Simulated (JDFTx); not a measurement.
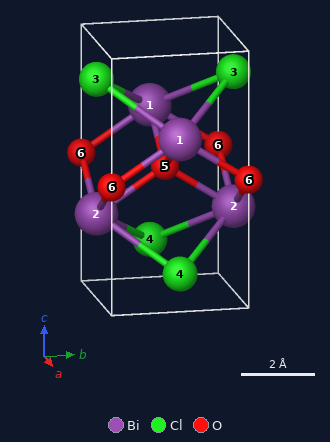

Fig. 1: The input geometry (ball-and-stick view of the cell of the calculation, seen slightly off an axis; atoms are numbered from 1 in the order of the input). An atom can appear more than once, as a periodic image.

**Run report: BiClO, geometry relaxation (part 1 of 4)**

System: BiClO (6 atoms in the cell).
Method: Kohn-Sham DFT of a periodic cell, LDA, PseudoDojo-SR-LDA-0.4.1-standard, no spin polarisation (JDFTx 1.7.0 (patched build)).

The structure derives from an entry of the Crystallography Open Database.

### Input
```
lattice \
    3.8855100000     0.0000000000     0.0000000000 \
    0.0000000000     3.8855100000     0.0000000000 \
    0.0000000000     0.0000000000     7.3489000000
latt-scale 1.889726124626 1.889726124626 1.889726124626
coords-type Lattice
ion Bi     0.0000000000     0.5000000000     0.6709600000 1
ion Bi     0.5000000000     0.0000000000     0.3290400000 1
ion Cl     0.5000000000     0.0000000000     0.8528000000 1
ion Cl     0.0000000000     0.5000000000     0.1472000000 1
ion O      0.5000000000     0.5000000000     0.5000000000 1
ion O      0.0000000000     0.0000000000     0.5000000000 1

ion-species pseudo/Bi.upf
ion-species pseudo/Cl.upf
ion-species pseudo/O.upf
elec-cutoff 42 336
elec-ex-corr lda-PW
kpoint-folding 3 3 2
elec-smearing Fermi 0.0018374661
elec-n-bands 37
electronic-SCF nIterations 100 energyDiffThreshold 1e-09
electronic-minimize nIterations 30 energyDiffThreshold 1e-7
forces-output-coords Cartesian
lattice-minimize nIterations 40 energyDiffThreshold 1e-6

dump-name run.$VAR
dump End Ecomponents EigStats BandEigs Kpoints Forces Stress
```

Machine: 2 threads of Arm Neoverse V1, 24 GiB of memory available, shared host.

Command:
```bash
jdftx -c 2 -i BiClO.in -o BiClO.out
```

### Log
```
*************** JDFTx 1.7.0 (patched build) ***************

Input parsed successfully to the following command list (including defaults):

basis kpoint-dependent
coords-type Lattice
core-overlap-check vector
coulomb-interaction Periodic
davidson-band-ratio 1.1
dump End Forces BandEigs EigStats Ecomponents Stress Kpoints
dump-name run.$VAR
elec-cutoff 42 336
elec-eigen-algo Davidson
elec-ex-corr lda-PW
elec-n-bands 37 1
elec-smearing Fermi 0.00183747
electronic-minimize  \
	dirUpdateScheme      FletcherReeves \
	linminMethod         DirUpdateRecommended \
	nIterations          30 \
	history              15 \
	knormThreshold       0 \
	maxThreshold         no \
	energyDiffThreshold  1e-07 \
	nEnergyDiff          2 \
	convergeAll          no \
	alphaTstart          1 \
	alphaTmin            1e-10 \
	updateTestStepSize   yes \
	alphaTreduceFactor   0.1 \
	alphaTincreaseFactor 3 \
	nAlphaAdjustMax      3 \
	wolfeEnergy          0.0001 \
	wolfeGradient        0.9 \
	abortOnFailedStep    no \
	fdTest               no
electronic-scf  \
	nIterations	100 \
	energyDiffThreshold	1e-09 \
	residualThreshold	1e-07 \
	mixFraction	0.5 \
	qMetric	0.8 \
	history	10 \
	nEigSteps	2 \
	eigDiffThreshold	1e-08 \
	mixedVariable	Density \
	qKerker	0.8 \
	qKappa	-1 \
	verbose	no \
	mixFractionMag	1.5
exchange-regularization WignerSeitzTruncated
fluid None
fluid-ex-corr lda-TF lda-PZ
fluid-gummel-loop 10 1.000000e-05
fluid-minimize  \
	dirUpdateScheme      PolakRibiere \
	linminMethod         DirUpdateRecommended \
	nIterations          100 \
	history              15 \
	knormThreshold       0 \
	maxThreshold         no \
	energyDiffThreshold  0 \
	nEnergyDiff          2 \
	convergeAll          no \
	alphaTstart          1 \
	alphaTmin            1e-10 \
	updateTestStepSize   yes \
	alphaTreduceFactor   0.1 \
	alphaTincreaseFactor 3 \
	nAlphaAdjustMax      3 \
	wolfeEnergy          0.0001 \
	wolfeGradient        0.9 \
	abortOnFailedStep    no \
	fdTest               no
fluid-solvent H2O 55.338 ScalarEOS \
	epsBulk 78.4 \
	pMol 0.92466 \
	epsInf 1.77 \
	Pvap 1.06736e-10 \
	sigmaBulk 4.62e-05 \
	Rvdw 2.61727 \
	Res 1.42 \
	tauNuc 343133 \
	poleEl 15 7 1
forces-output-coords Cartesian
ion Bi   0.000000000000000   0.500000000000000   0.670960000000000 1
ion Bi   0.500000000000000   0.000000000000000   0.329040000000000 1
ion Cl   0.500000000000000   0.000000000000000   0.852800000000000 1
ion Cl   0.000000000000000   0.500000000000000   0.147200000000000 1
ion O   0.500000000000000   0.500000000000000   0.500000000000000 1
ion O   0.000000000000000   0.000000000000000   0.500000000000000 1
ion-species pseudo/Bi.upf
ion-species pseudo/Cl.upf
ion-species pseudo/O.upf
ion-width 0
ionic-minimize  \
	dirUpdateScheme      L-BFGS \
	linminMethod         DirUpdateRecommended \
	nIterations          0 \
	history              15 \
	knormThreshold       0.0001 \
	maxThreshold         no \
	energyDiffThreshold  1e-06 \
	nEnergyDiff          2 \
	convergeAll          no \
	alphaTstart          1 \
	alphaTmin            1e-10 \
	updateTestStepSize   yes \
	alphaTreduceFactor   0.1 \
	alphaTincreaseFactor 3 \
	nAlphaAdjustMax      3 \
	wolfeEnergy          0.0001 \
	wolfeGradient        0.9 \
	abortOnFailedStep    no \
	fdTest               no
kpoint   0.000000000000   0.000000000000   0.000000000000  1.00000000000000
kpoint-folding 3 3 2
latt-move-scale 1 1 1
latt-scale 1.88973 1.88973 1.88973
lattice  \
	   3.885510000000000    0.000000000000000    0.000000000000000  \
	   0.000000000000000    3.885510000000000    0.000000000000000  \
	   0.000000000000000    0.000000000000000    7.348900000000000
lattice-minimize  \
	dirUpdateScheme      L-BFGS \
	linminMethod         DirUpdateRecommended \
	nIterations          40 \
	history              15 \
	knormThreshold       0 \
	maxThreshold         no \
	energyDiffThreshold  1e-06 \
	nEnergyDiff          2 \
	convergeAll          no \
	alphaTstart          1 \
	alphaTmin            1e-10 \
	updateTestStepSize   yes \
	alphaTreduceFactor   0.1 \
	alphaTincreaseFactor 3 \
	nAlphaAdjustMax      3 \
	wolfeEnergy          0.0001 \
	wolfeGradient        0.9 \
	abortOnFailedStep    no \
	fdTest               no
lcao-params -1 1e-06 0.00183747
pcm-variant GLSSA13
perturb-minimize  \
	nIterations            0 \
	algorithm              MINRES \
	residualTol            0.0001 \
	residualDiffThreshold  0.0001 \
	CGBypass               no \
	recomputeResidual      no
spintype no-spin
subspace-rotation-factor 1 yes
symmetries automatic
symmetry-threshold 0.0001

---------- Setting up symmetries ----------

Found 16 point-group symmetries of the bravais lattice
Found 16 space-group symmetries with basis
Applied RMS atom displacement 0 bohrs to make symmetries exact.

---------- Initializing the Grid ----------
R =
[      7.34255            0            0  ]
[            0      7.34255            0  ]
[            0            0      13.8874  ]
unit cell volume = 748.712
G =
[   0.855723          0          0  ]
[          0   0.855723          0  ]
[          0          0   0.452438  ]
Minimum fftbox size, Smin = [  64  64  116  ]
Chosen fftbox size, S = [  64  64  120  ]

---------- Initializing tighter grid for wavefunction operations ----------
R =
[      7.34255            0            0  ]
[            0      7.34255            0  ]
[            0            0      13.8874  ]
unit cell volume = 748.712
G =
[   0.855723          0          0  ]
[          0   0.855723          0  ]
[          0          0   0.452438  ]
Minimum fftbox size, Smin = [  44  44  84  ]
Chosen fftbox size, S = [  48  48  84  ]

---------- Exchange Correlation functional ----------
Initalized Slater LDA exchange.
Initalized Perdew-Wang LDA correlation.

---------- Setting up pseudopotentials ----------
Width of ionic core gaussian charges (only for fluid interactions / plotting) set to 0

Reading pseudopotential file 'pseudo/Bi.upf':
  'Bi' pseudopotential, 'SLA  PW   NOGX NOGC' functional
  Generated using ONCVPSP code by D. R. Hamann
  15 valence electrons, 3 orbitals, 6 projectors, 1001 radial grid points, with lMax = 2
    5D    l: 2   occupation: 10.0   eigenvalue: -0.999159
    6S    l: 0   occupation:  2.0   eigenvalue: -0.542357
    6P    l: 1   occupation:  3.0   eigenvalue: -0.175243
  Core radius for overlap checks: 2.36 bohrs.

Reading pseudopotential file 'pseudo/Cl.upf':
  'Cl' pseudopotential, 'SLA  PW   NOGX NOGC' functional
  Generated using ONCVPSP code by D. R. Hamann
  7 valence electrons, 2 orbitals, 6 projectors, 1001 radial grid points, with lMax = 2
    3S    l: 0   occupation:  2.0   eigenvalue: -0.760433
    3P    l: 1   occupation:  5.0   eigenvalue: -0.319777
  Core radius for overlap checks: 1.71 bohrs.

Reading pseudopotential file 'pseudo/O.upf':
  'O' pseudopotential, 'SLA  PW   NOGX NOGC' functional
  Generated using ONCVPSP code by D. R. Hamann
  6 valence electrons, 2 orbitals, 5 projectors, 926 radial grid points, with lMax = 2
    2S    l: 0   occupation:  2.0   eigenvalue: -0.872925
    2P    l: 1   occupation:  4.0   eigenvalue: -0.338004
  Core radius for overlap checks: 1.39 bohrs.

Initialized 3 species with 6 total atoms.

Folded 1 k-points by 3x3x2 to 18 k-points.

---------- Setting up k-points, bands, fillings ----------
Reduced to 6 k-points under symmetry.
Computing the number of bands and number of electrons
Calculating initial fillings.
nElectrons:  56.000000   nBands: 37   nStates: 6

----- Setting up reduced wavefunction bases (one per k-point) -----
average nbasis = 9738.278 , ideal nbasis = 9733.812

---------- Setting up ewald sum ----------
Optimum gaussian width for ewald sums = 2.687344 bohr.
Real space sum over 847 unit cells with max indices [  5  5  3  ]
Reciprocal space sum over 3211 terms with max indices [  6  6  9  ]

---------- Allocating electronic variables ----------
Initializing wave functions:  linear combination of atomic orbitals
Note: number of bands (37) exceeds available atomic orbitals (34)
Bi pseudo-atom occupations:   s ( 2 )  p ( 3 )  d ( 10 )
Cl pseudo-atom occupations:   s ( 2 )  p ( 5 )
O pseudo-atom occupations:   s ( 2 )  p ( 4 )
	FillingsUpdate:  mu: +0.533337564  nElectrons: 56.000000
LCAOMinimize: Iter:   0  F: -204.7328941189646230  |grad|_K:  1.561e-02  alpha:  1.000e+00
	FillingsUpdate:  mu: +0.477841464  nElectrons: 56.000000
LCAOMinimize: Iter:   1  F: -204.9515623631452286  |grad|_K:  1.107e-02  alpha:  1.192e-01  linmin: -4.397e-01  cgtest:  8.713e-01
LCAOMinimize: Encountered beta<0, resetting CG.
[... 17 lines of inner loops ...]
LCAOMinimize: Iter:   8  F: -205.1421006492358003  |grad|_K:  3.571e-06  alpha:  8.156e-01  linmin:  3.608e-04  cgtest: -1.509e-02
	FillingsUpdate:  mu: +0.354193291  nElectrons: 56.000000
LCAOMinimize: Iter:   9  F: -205.1421006594245569  |grad|_K:  1.035e-06  alpha:  1.948e-01  linmin:  9.489e-06  cgtest:  5.639e-03
LCAOMinimize: Converged (|Delta F|<1.000000e-06 for 2 iters).

--------- Lattice Minimization ---------

-------- Electronic minimization -----------
Will mix electronic density at each iteration.
	FillingsUpdate:  mu: +0.354193291  nElectrons: 56.000000
	FillingsUpdate:  mu: +0.338738894  nElectrons: 56.000000
SCF: Cycle:  0   F: -205.252882964360992   dF: -1.108e-01   |Residual|: 2.485e-01   |deigs|: 7.817e-02
	FillingsUpdate:  mu: +0.327402508  nElectrons: 56.000000
SCF: Cycle:  1   F: -205.315443405980773   dF: -6.256e-02   |Residual|: 5.282e-02   |deigs|: 1.972e-02
	FillingsUpdate:  mu: +0.328359648  nElectrons: 56.000000
SCF: Cycle:  2   F: -205.335742993231918   dF: -2.030e-02   |Residual|: 3.708e-02   |deigs|: 6.380e-03
	FillingsUpdate:  mu: +0.328181346  nElectrons: 56.000000
SCF: Cycle:  3   F: -205.336926191543597   dF: -1.183e-03   |Residual|: 1.266e-02   |deigs|: 1.715e-03
	FillingsUpdate:  mu: +0.328957246  nElectrons: 56.000000
SCF: Cycle:  4   F: -205.337314866423043   dF: -3.887e-04   |Residual|: 3.860e-03   |deigs|: 1.247e-03
	FillingsUpdate:  mu: +0.329176178  nElectrons: 56.000000
SCF: Cycle:  5   F: -205.337359082252704   dF: -4.422e-05   |Residual|: 1.738e-03   |deigs|: 4.946e-04
	FillingsUpdate:  mu: +0.329339481  nElectrons: 56.000000
SCF: Cycle:  6   F: -205.337364286987338   dF: -5.205e-06   |Residual|: 3.879e-04   |deigs|: 2.409e-04
	FillingsUpdate:  mu: +0.329357465  nElectrons: 56.000000
SCF: Cycle:  7   F: -205.337364856685582   dF: -5.697e-07   |Residual|: 1.182e-04   |deigs|: 6.590e-05
	FillingsUpdate:  mu: +0.329361161  nElectrons: 56.000000
SCF: Cycle:  8   F: -205.337365003042692   dF: -1.464e-07   |Residual|: 5.983e-05   |deigs|: 5.357e-05
	FillingsUpdate:  mu: +0.329361441  nElectrons: 56.000000
SCF: Cycle:  9   F: -205.337365059654189   dF: -5.661e-08   |Residual|: 3.727e-05   |deigs|: 5.824e-05
	FillingsUpdate:  mu: +0.329359784  nElectrons: 56.000000
SCF: Cycle: 10   F: -205.337365088523626   dF: -2.887e-08   |Residual|: 1.372e-05   |deigs|: 1.220e-04
	FillingsUpdate:  mu: +0.329360255  nElectrons: 56.000000
SCF: Cycle: 11   F: -205.337365098251581   dF: -9.728e-09   |Residual|: 5.939e-06   |deigs|: 8.637e-05
	FillingsUpdate:  mu: +0.329359986  nElectrons: 56.000000
SCF: Cycle: 12   F: -205.337365102662005   dF: -4.410e-09   |Residual|: 7.016e-06   |deigs|: 9.401e-05
	FillingsUpdate:  mu: +0.329360117  nElectrons: 56.000000
SCF: Cycle: 13   F: -205.337365104852012   dF: -2.190e-09   |Residual|: 3.395e-06   |deigs|: 5.229e-04
	FillingsUpdate:  mu: +0.329360191  nElectrons: 56.000000
SCF: Cycle: 14   F: -205.337365105822698   dF: -9.707e-10   |Residual|: 2.783e-06   |deigs|: 2.160e-04
	FillingsUpdate:  mu: +0.329360253  nElectrons: 56.000000
SCF: Cycle: 15   F: -205.337365106367145   dF: -5.444e-10   |Residual|: 1.861e-06   |deigs|: 8.895e-05
SCF: Converged (|Delta E|<1.000000e-09 for 2 iters).

Setting wave functions to eigenvectors of Hamiltonian
# Lattice vectors:
R =
[      7.34255            0            0  ]
[            0      7.34255            0  ]
[            0            0      13.8874  ]
unit cell volume = 748.712

# Strain tensor in Cartesian coordinates:
[            0            0            0  ]
[            0            0            0  ]
[            0            0            0  ]

# Stress tensor in Cartesian coordinates [Eh/a0^3]:
[  9.74198e-05            0            0  ]
[            0  9.74198e-05            0  ]
[            0            0   8.9621e-05  ]

# Ionic positions in lattice coordinates:
ion Bi   0.000000000000000   0.500000000000000   0.670960000000000 1
ion Bi   0.500000000000000   0.000000000000000   0.329040000000000 1
ion Cl   0.500000000000000   0.000000000000000   0.852800000000000 1
ion Cl   0.000000000000000   0.500000000000000   0.147200000000000 1
ion O   0.500000000000000   0.500000000000000   0.500000000000000 1
ion O   0.000000000000000   0.000000000000000   0.500000000000000 1

# Forces in Cartesian coordinates:
force Bi   0.000000000000000   0.000000000000000  -0.000437496495156 1
force Bi   0.000000000000000   0.000000000000000   0.000437496495154 1
force Cl  -0.000000000000000   0.000000000000000  -0.002600179804770 1
force Cl   0.000000000000000   0.000000000000000   0.002600179804770 1
force O   0.000000000000000  -0.000000000000000   0.000000000000000 1
force O   0.000000000000000  -0.000000000000000   0.000000000000000 1

# Energy components:
   Eewald =     -145.5601428564348794
       EH =       59.0209634711605204
     Eloc =     -163.6758430773797386
      Enl =      -31.3194477153471311
      Exc =      -60.0149775800602185
 Exc_core =       24.4429729778725076
       KE =      111.7691096738220153
-------------------------------------
     Etot =     -205.3373651063669172
       TS =        0.0000000000002299
-------------------------------------
        F =     -205.3373651063671446

LatticeMinimize: Iter:   0  F: -205.337365106367145  |grad|_K:  1.406e-02

#--- Lowdin population analysis ---
# oxidation-state Bi +1.287 +1.287
# oxidation-state Cl -0.411 -0.411
# oxidation-state O -0.766 -0.766

-------- Electronic minimization -----------
Will mix electronic density at each iteration.
	FillingsUpdate:  mu: +0.329360253  nElectrons: 56.000000
	FillingsUpdate:  mu: +0.330931338  nElectrons: 56.000000
SCF: Cycle:  0   F: -205.337550456627241   dF: -2.522e-06   |Residual|: 1.170e-03   |deigs|: 6.006e-05
	FillingsUpdate:  mu: +0.330983557  nElectrons: 56.000000
SCF: Cycle:  1   F: -205.337552273286633   dF: -1.817e-06   |Residual|: 3.952e-04   |deigs|: 1.480e-04
	FillingsUpdate:  mu: +0.330965673  nElectrons: 56.000000
SCF: Cycle:  2   F: -205.337552752940098   dF: -4.797e-07   |Residual|: 1.208e-04   |deigs|: 4.621e-05
	FillingsUpdate:  mu: +0.330959259  nElectrons: 56.000000
SCF: Cycle:  3   F: -205.337552792444797   dF: -3.950e-08   |Residual|: 4.620e-05   |deigs|: 2.985e-05
	FillingsUpdate:  mu: +0.330955612  nElectrons: 56.000000
SCF: Cycle:  4   F: -205.337552797967646   dF: -5.523e-09   |Residual|: 2.089e-05   |deigs|: 1.144e-05
	FillingsUpdate:  mu: +0.330953615  nElectrons: 56.000000
SCF: Cycle:  5   F: -205.337552799176365   dF: -1.209e-09   |Residual|: 7.614e-06   |deigs|: 6.924e-06
	FillingsUpdate:  mu: +0.330952831  nElectrons: 56.000000
SCF: Cycle:  6   F: -205.337552799481045   dF: -3.047e-10   |Residual|: 2.434e-06   |deigs|: 3.864e-06
	FillingsUpdate:  mu: +0.330952762  nElectrons: 56.000000
SCF: Cycle:  7   F: -205.337552799551759   dF: -7.071e-11   |Residual|: 1.492e-06   |deigs|: 2.430e-06
SCF: Converged (|Delta E|<1.000000e-09 for 2 iters).

Setting wave functions to eigenvectors of Hamiltonian
# Lattice vectors:
R =
[      7.33605            0            0  ]
[            0      7.33605            0  ]
[            0            0      13.8761  ]
unit cell volume = 746.78

# Strain tensor in Cartesian coordinates:
[  -0.00088461            0            0  ]
[            0  -0.00088461            0  ]
[            0            0 -0.000813795  ]

# Stress tensor in Cartesian coordinates [Eh/a0^3]:
[  8.77337e-05            0            0  ]
[            0  8.77337e-05            0  ]
[            0            0  8.13957e-05  ]
```

The LDA cell relaxation behind this (6 atoms in its input) took 8.2 min of wall time on 2 threads of Arm Neoverse V1. The machine was shared with other jobs.
